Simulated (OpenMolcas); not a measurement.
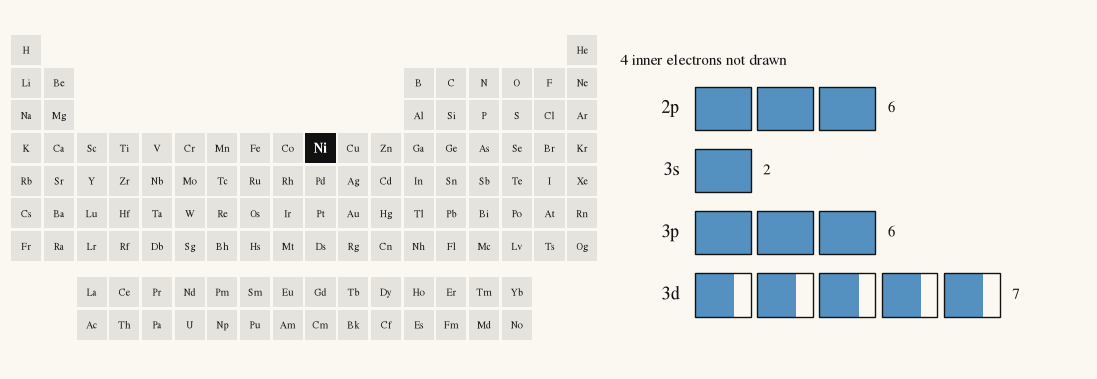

Left, the place of nickel in the periodic table; right, the outer shells of the leading configuration of the lowest level: a box for each of the 2l + 1 orbitals, shaded by the share of the shell that is filled, with the electron count at the right.

**Multiconfigurational calculation: Ni³⁺ (part 1 of 2)**

System: Ni³⁺, among 6 point charges of −2 e at 1.71 Å, octahedron (Oh), whose field is part of the energies.
Method: state-averaged CASSCF, active space 7 electrons in the shell 3d, basis ANO-RCC-VTZP, DKH2 scalar Hamiltonian, spin-orbit coupling by RASSI with atomic mean-field integrals (OpenMolcas).

Output (extracts):
```
--- SEWARD ---
Basis set label: NI.ANO-RCC...6S5P3D2F1G.

      Electronic valence basis set:
      ------------------
      Associated Effective Charge  28.000000 au
      Associated Actual Charge     28.000000 au
      Nuclear Model: Point charge

      Shell  nPrim  nBasis  Cartesian Spherical Contaminant
         s      21       6        X
         p      15       5        X
         d      10       3                 X
         f       6       2                 X
         g       4       1                 X
                  Relativistic Douglas-Kroll-Hess integrals:
                    - DKH order of Hamiltonian: 2
                    - DKH order of Properties : 0
                  Atomic mean-field integrals
--- RASSCF ---
Wave function specifications:
      -----------------------------

      Number of closed shell electrons          18
      Number of electrons in active shells       7
      Max number of holes in RAS1 space          0
      Max nr of electrons in RAS3 space          0
      Number of inactive orbitals                9
      Number of active orbitals                  5
      Number of secondary orbitals              45
      Spin quantum number                      1.5
      State symmetry                             1
Orbital specifications:
      -----------------------

      Symmetry species                           1   2
                                                ag  au
      Frozen orbitals                            0   0
      Inactive orbitals                          3   6
      Active orbitals                            5   0
      RAS1 orbitals                              0   0
      RAS2 orbitals                              5   0
      RAS3 orbitals                              0   0
      Secondary orbitals                        22  23
      Deleted orbitals                           0   0
      Number of basis functions                 30  29
      Number of CSFs                            10
      Number of root(s) required                10
      Iter CI   SX   CI       RASSCF       Energy    max ROT     max BLB   max BLB  Level Ln srch  Step   QN
          iter iter root      energy       change     param      element    value   shift minimum  type update
 Nr of preliminary CI iterations:   1
      Total energies have been shifted. Add                -1000.00 au
        1   1   10    0  -527.69898254    0.00E+00   1.66E-01*   6  14 1  6.72E-01*  0.22   0.00    SX    NO
        2   1   10    0  -528.04991209   -3.51E-01* -3.43E-02    5  11 2  3.75E-01*  0.71   0.00    SX    NO
        3   1   10    0  -528.11530293   -6.54E-02* -2.72E-02    4  10 2 -1.30E-01*  0.49   0.00    SX    NO
        4   1   10    0  -528.12602008   -1.07E-02*  1.10E-02    5  11 2  7.97E-02*  0.60   0.00    SX    NO
        5   1    9    0  -528.12889508   -2.88E-03* -3.90E-03    5  11 2 -3.63E-02*  0.55   0.67    QN   YES
        6   1    7    0  -528.12980248   -9.07E-04*  2.93E-04    8  16 1  1.06E-03*  0.57   1.01    QN   YES
        7   1    7    0  -528.12980343   -9.50E-07* -1.09E-04    6  14 1  2.53E-04*  0.57   1.33    QN   YES
        8   1    5    0  -528.12980351   -7.90E-08*  5.78E-06    7  15 1 -1.87E-05   0.57   1.03    QN   YES
        9   1    4    0  -528.12980351   -5.52E-10   2.82E-06    5  13 1 -5.30E-06   0.57   1.39    QN   YES
      Convergence after  9 iterations
       10   1    4    0  -528.12980351   -6.30E-11   2.82E-06    4  10 2 -1.03E-06   0.57   1.39    QN   YES
      Natural orbitals and occupation numbers for root  1
      sym 1:   1.085617   1.914383   1.914383   1.000000   1.085617
      Natural orbitals and occupation numbers for root  2
      sym 1:   1.969843   1.969843   1.030157   1.000000   1.030157
      Natural orbitals and occupation numbers for root  3
      sym 1:   1.980079   1.019921   1.980079   1.000000   1.019921
::    RASSCF root number  1 Total energy:  -1528.17385528
::    RASSCF root number  2 Total energy:  -1528.17385528
::    RASSCF root number  3 Total energy:  -1528.17385528
::    RASSCF root number  4 Total energy:  -1528.15449074
::    RASSCF root number  5 Total energy:  -1528.15449074
::    RASSCF root number  6 Total energy:  -1528.15449074
::    RASSCF root number  7 Total energy:  -1528.13096664
::    RASSCF root number  8 Total energy:  -1528.06067680
::    RASSCF root number  9 Total energy:  -1528.06067680
::    RASSCF root number 10 Total energy:  -1528.06067680
--- RASSCF ---
Wave function specifications:
      -----------------------------

      Number of closed shell electrons          18
      Number of electrons in active shells       7
      Max number of holes in RAS1 space          0
      Max nr of electrons in RAS3 space          0
      Number of inactive orbitals                9
      Number of active orbitals                  5
      Number of secondary orbitals              45
      Spin quantum number                      0.5
      State symmetry                             1
Orbital specifications:
      -----------------------

      Symmetry species                           1   2
                                                ag  au
      Frozen orbitals                            0   0
      Inactive orbitals                          3   6
      Active orbitals                            5   0
      RAS1 orbitals                              0   0
      RAS2 orbitals                              5   0
      RAS3 orbitals                              0   0
      Secondary orbitals                        22  23
      Deleted orbitals                           0   0
      Number of basis functions                 30  29
      Number of CSFs                            40
      Number of root(s) required                40
      Iter CI   SX   CI       RASSCF       Energy    max ROT     max BLB   max BLB  Level Ln srch  Step   QN
          iter iter root      energy       change     param      element    value   shift minimum  type update
 Nr of preliminary CI iterations:   1
      Total energies have been shifted. Add                -1000.00 au
        1   1    7    0  -527.98786987    0.00E+00   3.66E-03    8  16 1 -1.32E-02*  0.56   0.00    SX    NO
        2   1    9    0  -527.98820508   -3.35E-04* -7.29E-04    4  12 2 -1.06E-02*  0.55   0.00    SX    NO
        3   1    8    0  -527.98824723   -4.21E-05* -5.92E-04    4  12 2  2.45E-03*  0.55   0.00    SX    NO
        4   1    7    0  -527.98825488   -7.65E-06*  1.92E-04    4  12 2 -2.12E-03*  0.55   0.00    SX    NO
        5   1    7    0  -527.98825661   -1.73E-06* -8.30E-05    4  12 2  8.39E-04*  0.55   0.67    QN   YES
        6   1    5    0  -527.98825719   -5.82E-07*  1.27E-05    4  12 2 -3.47E-05   0.55   1.02    QN   YES
        7   1    5    0  -527.98825719   -4.47E-09  -5.08E-06    6  10 2 -1.41E-05   0.55   1.40    QN   YES
      Convergence after  7 iterations
        8   1    5    0  -527.98825719   -4.60E-10  -5.08E-06    8  16 1  1.63E-06   0.55   1.40    QN   YES
      Natural orbitals and occupation numbers for root  1
      sym 1:   1.891827   1.067549   0.333700   1.874566   1.832359
      Natural orbitals and occupation numbers for root  2
      sym 1:   1.900142   1.067549   0.333700   1.857935   1.840674
      Natural orbitals and occupation numbers for root  3
      sym 1:   1.772348   1.169654   1.191046   1.064673   1.802279
::    RASSCF root number  1 Total energy:  -1528.07862051
::    RASSCF root number  2 Total energy:  -1528.07862051
::    RASSCF root number  3 Total energy:  -1528.06662637
::    RASSCF root number  4 Total energy:  -1528.06662637
::    RASSCF root number  5 Total energy:  -1528.06662637
::    RASSCF root number  6 Total energy:  -1528.06618077
::    RASSCF root number  7 Total energy:  -1528.06618077
::    RASSCF root number  8 Total energy:  -1528.06618077
::    RASSCF root number  9 Total energy:  -1528.05704892
::    RASSCF root number 10 Total energy:  -1528.03643111
::    RASSCF root number 11 Total energy:  -1528.03643111
::    RASSCF root number 12 Total energy:  -1528.03643111
::    RASSCF root number 13 Total energy:  -1528.02990927
::    RASSCF root number 14 Total energy:  -1528.02990927
::    RASSCF root number 15 Total energy:  -1528.02990927
::    RASSCF root number 16 Total energy:  -1528.02859154
::    RASSCF root number 17 Total energy:  -1528.02859154
::    RASSCF root number 18 Total energy:  -1528.02859154
::    RASSCF root number 19 Total energy:  -1528.02246736
::    RASSCF root number 20 Total energy:  -1528.02246736
::    RASSCF root number 21 Total energy:  -1528.01121511
::    RASSCF root number 22 Total energy:  -1528.01121511
::    RASSCF root number 23 Total energy:  -1528.01121511
::    RASSCF root number 24 Total energy:  -1528.01109522
::    RASSCF root number 25 Total energy:  -1528.01109522
::    RASSCF root number 26 Total energy:  -1528.00849007
::    RASSCF root number 27 Total energy:  -1528.00849007
::    RASSCF root number 28 Total energy:  -1528.00849007
::    RASSCF root number 29 Total energy:  -1527.93107017
::    RASSCF root number 30 Total energy:  -1527.93107017
```

(Continued in part 2.) Outcome of the run: converged.

Timing: the OpenMolcas run behind this needed 10 s of wall time on one thread of Intel Xeon Platinum 8488C (Sapphire Rapids). Launch command: `OMP_NUM_THREADS=1 MOLCAS_MEM=1689 MOLCAS_PROJECT=a pymolcas a.inp > a.log`. The host was shared, so the time is rough.
